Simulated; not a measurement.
# MgRh: phonon dispersion

MgRh in the cubic space group Pm3̄m; a = 3.083 Å. Frequencies computed with PBEsol by density-functional perturbation theory on 4 × 4 × 4 wavevectors, at the computed lattice constants. Acoustic and optical branches have colours of their own. The density of states is smoothed a little.

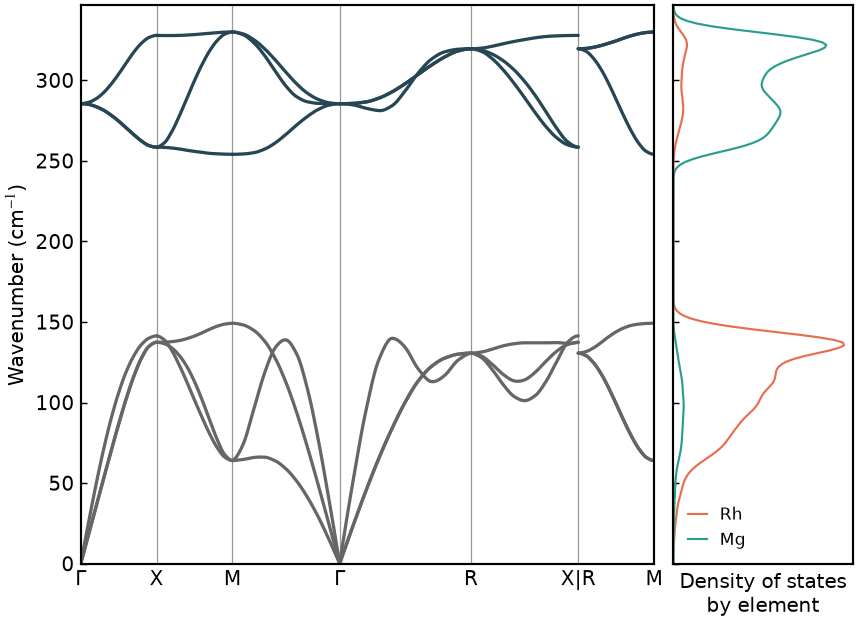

On the lines shown the spectrum ends at 330 cm⁻¹, at M. Between 149 and 254 cm⁻¹ there are no modes; this gap parts the acoustic from the optical branches. Rh has most of the kinetic energy under the gap (about 95 %), Mg over it (about 95 %). The slopes of the acoustic branches next to Γ give speeds of sound towards X of 3.2 km/s for the two transverse waves and 4.6 km/s for the longitudinal one. The zero-point energy comes to 37.8 meV per atom.

Run time: 8.5 min on 4 threads of Arm Neoverse V1, shared host (DFPT phonons, PBEsol, MgRh, 2 atoms, k-mesh 16×16×16, cutoff 420 eV, q-mesh 4×4×4).
